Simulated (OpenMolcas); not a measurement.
# V³⁺: multiconfigurational calculation

System: V³⁺, among 6 point charges of −2.2 e at 1.67 Å, trigonal antiprism (D3d), axial distortion 1.19, whose field is part of the energies.
Method: state-averaged CASSCF, active space 2 electrons in the shell 3d, basis ANO-RCC-VDZP, DKH2 scalar Hamiltonian, spin-orbit coupling by RASSI with atomic mean-field integrals (OpenMolcas).

## Summary

- outcome: converged
- energy of the lowest spin-free term: −959.01451 hartree
- energy of the lowest spin-orbit level: −959.01476 hartree
- largest spread among components of a term: 0.0 cm⁻¹
- hardware: 1 thread of Intel Xeon (Granite Rapids), 192 GiB of memory available, shared host
- wall time: 3.1 s

## Remarks

Without dynamic correlation the splittings between terms come out too large, often by 20 to 50 %. Caveats: point charges lack covalency, field too small at true ligand charges.

## Input
```
&GATEWAY
Coord
1

V 0.0 0.0 0.0
Basis=ANO-RCC-VDZP
Group=XYZ
NoMove
AngMom=0.0 0.0 0.0
AMFI
XField
3 Angstrom 0
0.000000 1.515197 0.702194 -2.200000
1.312199 -0.757599 0.702194 -2.200000
1.312199 0.757599 -0.702194 -2.200000
&SEWARD
&RASSCF
FileOrb=start.orb
Symmetry=1
Spin=3
nActEl=2 0 0
Inactive=3 6
Ras2=5 0
CIRoot=10 10 1
SDav=10
CIMx=300
Iter=120 100
PrWF=0.3
OrbListing=Nothing
MaxOrb=0
SupSym
1
10 4 5 6 7 8 11 12 13 14 15
0
>>> COPY $Project.JobIph JOB001
&RASSCF
FileOrb=start.orb
Symmetry=1
Spin=1
nActEl=2 0 0
Inactive=3 6
Ras2=5 0
CIRoot=15 15 1
SDav=15
CIMx=300
Iter=120 100
PrWF=0.3
OrbListing=Nothing
MaxOrb=0
SupSym
1
10 4 5 6 7 8 11 12 13 14 15
0
>>> COPY $Project.JobIph JOB002
&RASSI
NrOfJobIphs=2 10 15
1 2 3 4 5 6 7 8 9 10
1 2 3 4 5 6 7 8 9 10 11 12 13 14 15
IphNames
JOB001
JOB002
EJob
SpinOrbit
DIPRint=1.0
SOCoupling=1000.0
Subsets=2
Property=9
'ANGMOM' 1 'ANGMOM' 2 'ANGMOM' 3 'MLTPL  1' 1 'MLTPL  1' 2 'MLTPL  1' 3
'AMFI' 1 'AMFI' 2 'AMFI' 3
SOProperty=3
'ANGMOM' 1 'ANGMOM' 2 'ANGMOM' 3
```

The file start.orb holds starting orbitals from an earlier step. A driver script formed the levels outside the program, from RASSI's spin-orbit matrix and the active-space energies, averaged over the components of each term or state.

Launched with:
```bash
OMP_NUM_THREADS=1 MOLCAS_MEM=1689 MOLCAS_PROJECT=a pymolcas a.inp > a.log  # once for each step of the input, in one work folder
```

## Log (extracts)
```
--- SEWARD ---
Basis set label: V.ANO-RCC...5S4P2D1F.

      Electronic valence basis set:
      ------------------
      Associated Effective Charge  23.000000 au
      Associated Actual Charge     23.000000 au
      Nuclear Model: Point charge

      Shell  nPrim  nBasis  Cartesian Spherical Contaminant
         s      21       5        X
         p      15       4        X
         d      10       2                 X
         f       6       1                 X
                  Relativistic Douglas-Kroll-Hess integrals:
                    - DKH order of Hamiltonian: 2
                    - DKH order of Properties : 0
                  Atomic mean-field integrals
--- RASSCF ---
Wave function specifications:
      -----------------------------

      Number of closed shell electrons          18
      Number of electrons in active shells       2
      Max number of holes in RAS1 space          0
      Max nr of electrons in RAS3 space          0
      Number of inactive orbitals                9
      Number of active orbitals                  5
      Number of secondary orbitals              20
      Spin quantum number                      1.0
      State symmetry                             1
Orbital specifications:
      -----------------------

      Symmetry species                           1   2
                                                ag  au
      Frozen orbitals                            0   0
      Inactive orbitals                          3   6
      Active orbitals                            5   0
      RAS1 orbitals                              0   0
      RAS2 orbitals                              5   0
      RAS3 orbitals                              0   0
      Secondary orbitals                         7  13
      Deleted orbitals                           0   0
      Number of basis functions                 15  19
      Number of CSFs                            10
      Number of root(s) required                10
      Iter CI   SX   CI       RASSCF       Energy    max ROT     max BLB   max BLB  Level Ln srch  Step   QN
          iter iter root      energy       change     param      element    value   shift minimum  type update
 Nr of preliminary CI iterations:   1
        1   1    8    0  -958.80068869    0.00E+00  -2.34E-01*   5  11 2 -3.63E-01*  0.18   0.00    SX    NO
        2   1    8    0  -958.92448874   -1.24E-01* -8.69E-02    6  12 2  1.19E-01*  0.33   0.00    SX    NO
        3   1    7    0  -958.93157695   -7.09E-03* -1.72E-02    5  11 2 -2.20E-02*  0.26   0.00    SX    NO
        4   1    7    0  -958.93202448   -4.48E-04* -6.84E-03    6  12 2  9.50E-03*  0.28   0.00    SX    NO
        5   1    6    0  -958.93206757   -4.31E-05* -1.50E-03    5  11 2 -2.45E-03*  0.27   0.77    QN   YES
        6   1    5    0  -958.93207227   -4.70E-06*  3.83E-05    5   8 2  1.58E-04*  0.27   1.02    QN   YES
        7   1    4    0  -958.93207229   -2.24E-08*  1.03E-05    6  12 2  4.53E-05   0.27   1.27    QN   YES
        8   1    3    0  -958.93207229   -1.26E-09  -6.86E-07    6   9 2 -1.75E-06   0.27   1.01    QN   YES
      Convergence after  8 iterations
        9   1    3    0  -958.93207229   -2.27E-12  -6.86E-07    6   9 2 -3.92E-07   0.27   1.01    QN   YES
      Natural orbitals and occupation numbers for root  1
      sym 1:   0.025931   0.000000   0.974069   0.974069   0.025931
      Natural orbitals and occupation numbers for root  2
      sym 1:   0.025931  -0.000000   0.974069   0.025931   0.974069
      Natural orbitals and occupation numbers for root  3
      sym 1:   0.001396   0.001396  -0.000000   0.998604   0.998604
::    RASSCF root number  1 Total energy:   -959.01450659
::    RASSCF root number  2 Total energy:   -959.01450653
::    RASSCF root number  3 Total energy:   -959.00620774
::    RASSCF root number  4 Total energy:   -958.95155829
::    RASSCF root number  5 Total energy:   -958.95155825
::    RASSCF root number  6 Total energy:   -958.92522163
::    RASSCF root number  7 Total energy:   -958.90092660
::    RASSCF root number  8 Total energy:   -958.88418772
::    RASSCF root number  9 Total energy:   -958.88418764
::    RASSCF root number 10 Total energy:   -958.78786192
--- RASSCF ---
Wave function specifications:
      -----------------------------

      Number of closed shell electrons          18
      Number of electrons in active shells       2
      Max number of holes in RAS1 space          0
      Max nr of electrons in RAS3 space          0
      Number of inactive orbitals                9
      Number of active orbitals                  5
      Number of secondary orbitals              20
      Spin quantum number                      0.0
      State symmetry                             1
Orbital specifications:
      -----------------------

      Symmetry species                           1   2
                                                ag  au
      Frozen orbitals                            0   0
      Inactive orbitals                          3   6
      Active orbitals                            5   0
      RAS1 orbitals                              0   0
      RAS2 orbitals                              5   0
      RAS3 orbitals                              0   0
      Secondary orbitals                         7  13
      Deleted orbitals                           0   0
      Number of basis functions                 15  19
      Number of CSFs                            15
      Number of root(s) required                15
      Iter CI   SX   CI       RASSCF       Energy    max ROT     max BLB   max BLB  Level Ln srch  Step   QN
          iter iter root      energy       change     param      element    value   shift minimum  type update
 Nr of preliminary CI iterations:   1
        1   1    7    0  -958.86341216    0.00E+00  -3.05E-02    8  15 1 -6.12E-03*  0.27   0.00    SX    NO
        2   1    7    0  -958.86428559   -8.73E-04* -5.82E-03    4  12 2 -1.35E-02*  0.24   0.00    SX    NO
        3   1    7    0  -958.86436563   -8.00E-05*  3.73E-03    6  11 2  1.75E-03*  0.25   0.00    SX    NO
        4   1    6    0  -958.86437477   -9.14E-06* -1.05E-03    4  12 2 -1.54E-03*  0.24   0.00    SX    NO
        5   1    6    0  -958.86437594   -1.17E-06* -3.60E-04    6  11 2  3.74E-04*  0.25   0.75    QN   YES
        6   1    4    0  -958.86437613   -1.88E-07*  3.54E-05    4   9 2  2.74E-05   0.24   1.04    QN   YES
        7   1    4    0  -958.86437613   -2.39E-09   9.31E-06    4  12 2 -8.88E-06   0.24   1.25    QN   YES
      Convergence after  7 iterations
        8   1    4    0  -958.86437613   -1.38E-10   9.31E-06    4  14 1 -3.25E-07   0.24   1.25    QN   YES
      Natural orbitals and occupation numbers for root  1
      sym 1:   0.008094   0.055451   1.872911   0.055451   0.008094
      Natural orbitals and occupation numbers for root  2
      sym 1:   0.005491   0.005494   0.994503   0.994512   0.000000
      Natural orbitals and occupation numbers for root  3
      sym 1:   0.007770   1.001734   0.987226   0.001666   0.001605
::    RASSCF root number  1 Total energy:   -958.98251714
::    RASSCF root number  2 Total energy:   -958.96219977
::    RASSCF root number  3 Total energy:   -958.96219967
::    RASSCF root number  4 Total energy:   -958.94322652
::    RASSCF root number  5 Total energy:   -958.94322652
::    RASSCF root number  6 Total energy:   -958.89115116
::    RASSCF root number  7 Total energy:   -958.88082680
::    RASSCF root number  8 Total energy:   -958.88082678
::    RASSCF root number  9 Total energy:   -958.84922533
::    RASSCF root number 10 Total energy:   -958.84922531
::    RASSCF root number 11 Total energy:   -958.84404863
::    RASSCF root number 12 Total energy:   -958.83481784
::    RASSCF root number 13 Total energy:   -958.74137381
::    RASSCF root number 14 Total energy:   -958.74137381
::    RASSCF root number 15 Total energy:   -958.65940287
--- RASSI ---
SPIN-FREE ENERGIES:
  (Shifted by EMIN (a.u.) =       -959.0145065939)

 SF State       Relative EMIN(au)   Rel lowest level(eV)    D:o, cm**(-1)      L_eff

     1             0.0000000000        0.0000000000              0.0000         2.6
     2             0.0000000601        0.0000016362              0.0132         2.6
     3             0.0082988561        0.2258233789           1821.3884         2.9
    11             0.0319894516        0.8704773235           7020.8731         3.3
    12             0.0523068227        1.4233411550          11480.0206         3.5
    13             0.0523069200        1.4233438033          11480.0420         3.5
     4             0.0629483034        1.7129105975          13815.5557         2.9
     5             0.0629483422        1.7129116533          13815.5642         2.9
    14             0.0712800691        1.9396294932          15644.1669         2.6
    15             0.0712800742        1.9396296300          15644.1680         2.6
     6             0.0892849666        2.4295677124          19595.7851         2.9
     7             0.1135799965        3.0906691535          24927.9279         2.6
    16             0.1233554375        3.3566724545          27073.3892         2.9
     8             0.1303188742        3.5461572212          28601.6869         1.7
     9             0.1303189492        3.5461592617          28601.7033         1.7
    17             0.1336797940        3.6376125065          29339.3235         3.4
    18             0.1336798135        3.6376130397          29339.3278         3.4
    19             0.1652812599        4.4975322012          36275.0436         3.2
    20             0.1652812827        4.4975328233          36275.0486         3.2
    21             0.1704579656        4.6383975395          37411.1992         3.5
    22             0.1796887561        4.8895801468          39437.1235         3.9
    10             0.2266446777        6.1673158647          49742.7571         1.6
    23             0.2731327878        7.4323217863          59945.7179         3.6
    24             0.2731327878        7.4323217863          59945.7179         3.6
    25             0.3551037288        9.6628647208          77936.2600         1.5
     Dipole printing threshold changed to   1.00000000E+00
Eigenvalues of complex Hamiltonian:
   -----------------------------------
  (Shifted by EMIN (a.u.) =       -959.0145065939)

 SO State       Relative EMIN(au)   Rel lowest level(eV)    D:o, cm**(-1)     J-value

     1            -0.0002556414        0.0000000000              0.0000         2.2
     2            -0.0000883024        0.0045535257             36.7267         2.5
     3            -0.0000882434        0.0045551321             36.7396         2.5
     4            -0.0000822796        0.0047174135             38.0485         2.5
     5             0.0000405319        0.0080592857             65.0025         2.4
     6             0.0000405324        0.0080592983             65.0026         2.4
     7             0.0083466689        0.2340807867           1887.9889         2.8
     8             0.0083466695        0.2340808027           1887.9890         2.8
     9             0.0084256429        0.2362297797           1905.3217         3.0
    10             0.0320004704        0.8777335165           7079.3982         3.3
    11             0.0522513862        1.4287890089          11523.9605         3.2
    12             0.0522514831        1.4287916434          11523.9818         3.2
    13             0.0624201850        1.7054961204          13755.7539         2.6
    14             0.0624201855        1.7054961327          13755.7540         2.6
    15             0.0629474862        1.7198447160          13871.4831         2.8
    16             0.0629475248        1.7198457670          13871.4916         2.8
    17             0.0635092899        1.7351321729          13994.7848         2.6
    18             0.0635266022        1.7356032651          13998.5844         2.6
    19             0.0712569952        1.9459579750          15695.2095         2.0
    20             0.0712570001        1.9459581090          15695.2106         2.0
    21             0.0892732145        2.4362042761          19649.3126         1.6
    22             0.0892732144        2.4362042743          19649.3126         1.6
    23             0.0892970728        2.4368534958          19654.5489         1.8
    24             0.1135639479        3.0971888059          24980.5124         2.1
    25             0.1136427641        3.0993335055          24997.8106         1.9
    26             0.1136427644        3.0993335118          24997.8106         1.9
    27             0.1232873327        3.3617755859          27114.5487         2.5
    28             0.1298209867        3.5395653671          28548.5200         1.7
    29             0.1299163202        3.5421595254          28569.4433         1.7
    30             0.1302595971        3.5515005664          28644.7839         1.9
    31             0.1302596690        3.5515025203          28644.7996         1.9
    32             0.1306851571        3.5630806433          28738.1835         1.8
    33             0.1306851595        3.5630807077          28738.1840         1.8
    34             0.1338845599        3.6501408268          29440.3712         2.9
    35             0.1338845800        3.6501413736          29440.3756         2.9
    36             0.1653053388        4.5051437780          36336.4351         2.5
    37             0.1653053616        4.5051443986          36336.4401         2.5
    38             0.1704537392        4.6452388897          37466.3784         2.8
    39             0.1796959176        4.8967313756          39494.8021         2.8
    40             0.2266470374        6.1743364314          49799.3818         1.9
    41             0.2266565156        6.1745943472          49801.4620         1.6
Weights of the five most important spin-orbit-free states for each spin-orbit state.

 SO State  Total energy (au)           Spin-free states, spin, and weights
 -------------------------------------------------------------------------------------------------------
    1        -0.000256       1 1.0  0.4916    2 1.0  0.4914    3 1.0  0.0159   11 0.0  0.0009   16 0.0  0.0001
    2        -0.000088       1 1.0  0.9897    3 1.0  0.0083    2 1.0  0.0017    5 1.0  0.0001    4 1.0  0.0001
    3        -0.000088       2 1.0  0.9897    3 1.0  0.0083    1 1.0  0.0017    4 1.0  0.0001    5 1.0  0.0001
    4        -0.000082       1 1.0  0.5002    2 1.0  0.4997    5 1.0  0.0000    4 1.0  0.0000    6 1.0  0.0000
    5         0.000041       1 1.0  0.5014    2 1.0  0.4981    5 1.0  0.0002   14 0.0  0.0002    4 1.0  0.0000
    6         0.000041       2 1.0  0.5017    1 1.0  0.4978    4 1.0  0.0002   15 0.0  0.0002    5 1.0  0.0000
    7         0.008347       3 1.0  0.9913    1 1.0  0.0083   13 0.0  0.0002    6 1.0  0.0001    5 1.0  0.0000
    8         0.008347       3 1.0  0.9913    2 1.0  0.0083   12 0.0  0.0002    6 1.0  0.0001    4 1.0  0.0000
    9         0.008426       3 1.0  0.9840    2 1.0  0.0079    1 1.0  0.0079   11 0.0  0.0000   21 0.0  0.0000
   10         0.032000      11 0.0  0.9984    2 1.0  0.0005    1 1.0  0.0005    5 1.0  0.0003    4 1.0  0.0003
   11         0.052251      12 0.0  0.9941    4 1.0  0.0039    5 1.0  0.0017    3 1.0  0.0002    6 1.0  0.0001
   12         0.052251      13 0.0  0.9941    5 1.0  0.0039    4 1.0  0.0017    3 1.0  0.0002    6 1.0  0.0001
```

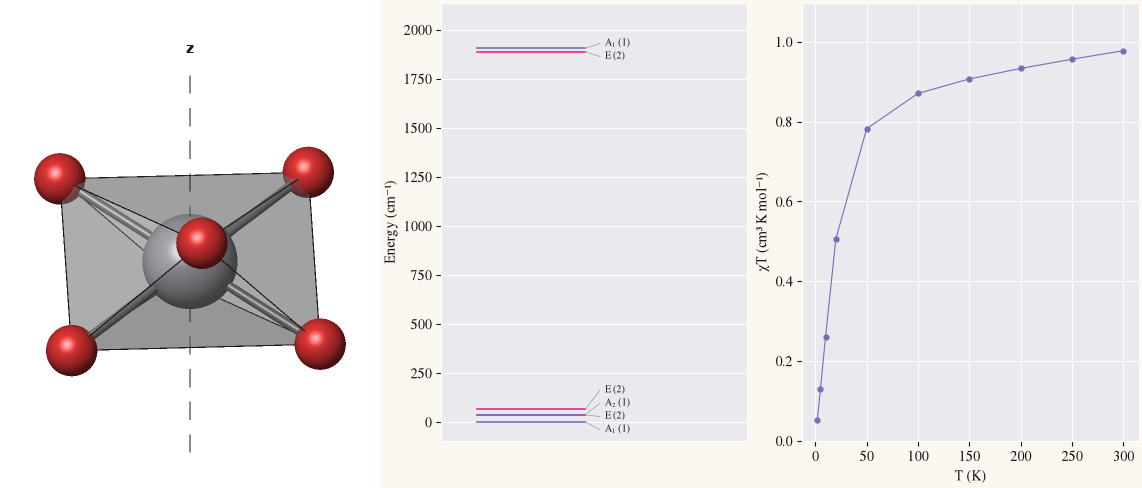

Fig. 1: V³⁺ (3d²) among 6 point charges of −2.2 e at 1.67 Å, arranged as: trigonal antiprism (D3d), axial distortion 1.19, with its levels and susceptibility. Labels give the representation in O, Td, D4 or D3 as the site allows (double group for half-integer spin) where it could be assigned and, in brackets, the degeneracy; spin-free states, where drawn, share the zero of the spin-orbit levels. Powder susceptibility by Van Vleck's formula. The ground level is A₁, non-degenerate, 100 % from states of spin multiplicity 3. The next level lies at 37 cm⁻¹ (E). χT is 0.0515 cm³ K mol⁻¹ at 2 K and 0.978 at 300 K, an effective moment of 2.80 μB.
